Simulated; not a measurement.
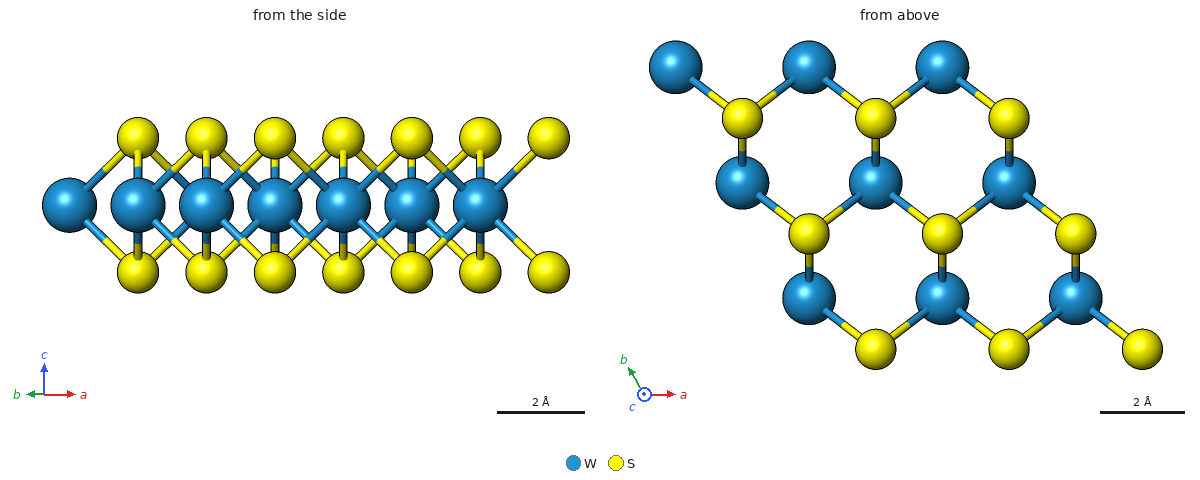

A ball-and-stick picture of a periodic sheet, seen from the side and from above. The surface normal points up in side views; the vacuum is left out. 3×3 cells are drawn in the plane, with atoms at the edges repeated.

The cell holds 1 W, 2 S.

Q: Which atoms form the outer planes?

A: The top face ends in S, the bottom face in S. The two faces are alike.

Q: What is the thickness of the slab?

A: About 3.1 Å from the lowest to the highest atom.

Q: What is the order of the atomic planes, starting from the top?

A: Three planes: S / W / S.

Q: Describe the coordination and connectivity.

A: Each W atom is coordinated by six S in a distorted trigonal prismatic arrangement at about 2.2 to 2.5 Å. The coordination shell of S holds three W in a trigonal pyramidal arrangement at about 2.2 to 2.5 Å. Not all metal-metal contacts are counted. The bonds build WS2 layers parallel to the surface.

Provenance: a structure listed in the Materials Project. The cell was then strained or its atoms displaced on purpose. It was run through an electronic-structure code as a DFT input.

At this level of theory the run's own cell isn't at rest (forces up to 6.4 eV/Å), so its distances can differ from those at equilibrium, the more so the softer the solid.

Run time: the PBEsol single point behind this (3 atoms in its input) needed 9 s on one thread of Intel Xeon 6975P-C (Granite Rapids), with a peak memory of 0.51 GiB. Command: `dft run input.yaml --threads 1 --pin off --max-ram 2560MiB --backend cpu --events-out ev --progress --plain --runs-dir out`. The host was shared, so the time is rough. The program was a development build.
